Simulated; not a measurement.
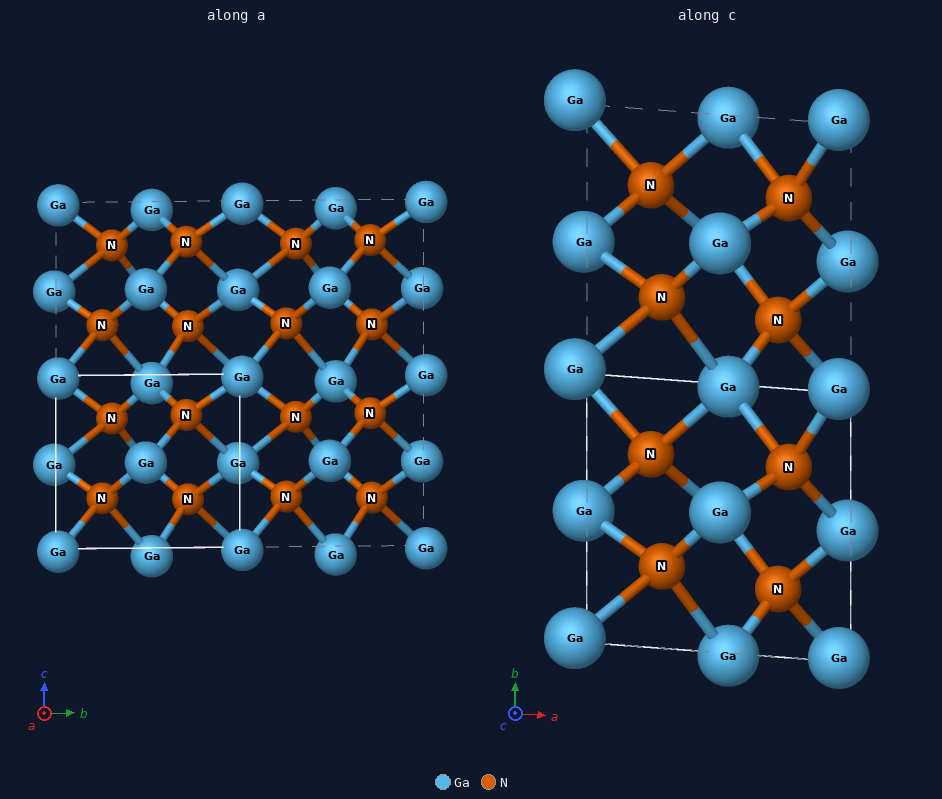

Crystal structure, ball-and-stick style, seen along the a axis and along the c axis. The simulation cell (solid box) is repeated to 1×2×2 cells.

Input deck:
```yaml
crystal:
  lattice:
    - [4.5832872918, 0.1731629077, 0.060991729]
    - [-0.1731629077, -4.6570530411, -0.024321455]
    - [-0.060991729, -0.024321455, -4.3758779658]
  atoms:
    - { symbol: Ga, position: [-0.0454439694, 0.013261237, -0.0166477191] }
    - { symbol: Ga, position: [0.5044900817, 0.5213215482, -0.0478393264] }
    - { symbol: Ga, position: [0.5361909507, -0.0090764362, 0.4858654924] }
    - { symbol: Ga, position: [-0.01243276, 0.4895128135, 0.4935410887] }
    - { symbol: "N", position: [0.7653692319, 0.7092290446, 0.7665927766] }
    - { symbol: "N", position: [0.2842796971, 0.3047670871, 0.7497598739] }
    - { symbol: "N", position: [0.242976854, 0.7183214118, 0.2791886161] }
    - { symbol: "N", position: [0.724569914, 0.252663294, 0.2895391978] }
basis:
  ecutwfc: 420
kpoints:
  mp_grid: { grid: [6, 6, 6] }
hamiltonian:
  xc: pbe
scf:
  occupations: { method: gaussian, width: 0.05 }
output:
  forces: true
  stress: true
  eigenvalues: true
```
Run as:
```sh
dft run input.yaml --threads 2 --pin off --max-ram 5120MiB --backend cpu --events-out ev --progress --plain --runs-dir out
```

Computed with an electronic-structure code, DFT PBE, scalar-relativistic, plane waves, PAW. Settings: an energy cutoff of 420 eV, a 6×6×6 k-point grid, Gaussian smearing of 0.05 eV, no spin polarisation.

Question: Is the electronic structure metallic or gapped?

Answer: A semiconductor at this level, with a gap of 0.75 eV on the k-mesh (the true edges may lie between mesh points, so the gap can be somewhat smaller).

Question: How far is the cell from zero pressure?

Answer: The computed pressure is 21.6 GPa (compressed: it would expand). The stress isn't hydrostatic: its largest component is 30.8 GPa.

Starting structure: a structure listed in the Materials Project. The cell was then strained or its atoms displaced on purpose. An electronic-structure calculation with the program was run on it.

At this level of theory the run's own cell isn't at rest (compressed, at 22 GPa and forces up to 10.6 eV/Å), so its distances can differ from those at equilibrium, the more so the softer the solid.

Time and hardware: the PBE single point behind this (8 atoms in its input) took 23 s of wall time on 2 threads of Arm Neoverse V2, with a peak memory of 0.56 GiB. The host was shared, and the program was a development build.
